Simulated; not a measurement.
# The band structure of WN₂

WN₂ (space group P6̄m2, No. 187), with a = 2.878 Å and c = 3.867 Å. The plot shows bands computed with LDA (a plane-wave cutoff of 420 eV and 12 × 12 × 8 k-points). Dots are the computed points. Zero is the top of the valence band.

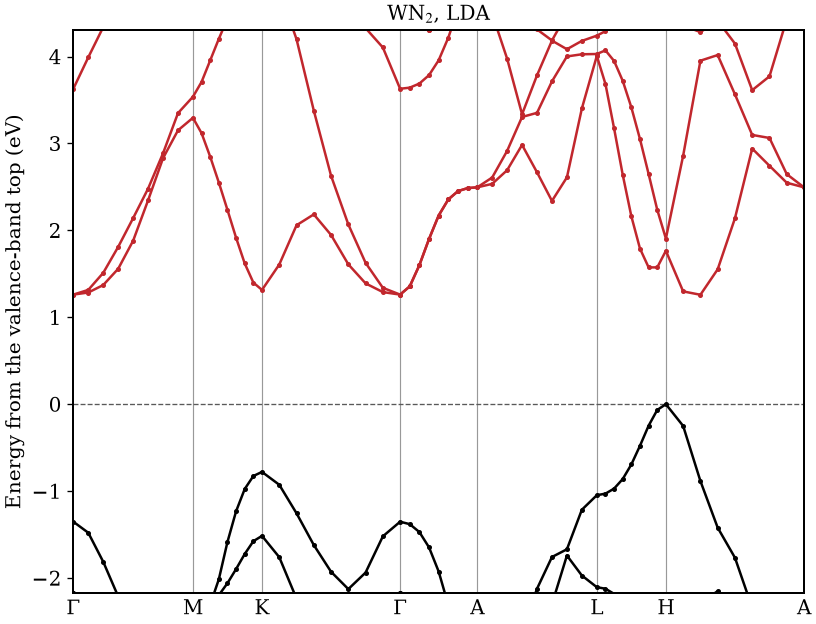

Along this path the valence-band top lies at H and the conduction-band bottom between H and A (about 25 % of the way from H). The gap between them is 1.26 eV and indirect; the smallest vertical gap is 1.55 eV, between H and A (about 12 % of the way from H). Another minimum, at Γ, lies only 2 meV higher. LDA as a rule gives too small a gap, so the measured one is probably larger. No spin–orbit coupling is included, which for W changes the bands noticeably. The run says nothing on whether this crystal structure is the stable one.

What the underlying runs cost (LDA, WN2, 3 atoms, k-mesh 12×12×8, cutoff 420 eV), all on 2 threads of Arm Neoverse V2, shared host:

| run | dense mesh | wall time |
| --- | --- | --- |
| cell relaxation | – | 16 s |
| SCF, dense-mesh levels and bands, from a saved state | 24×24×14 | 11 s |
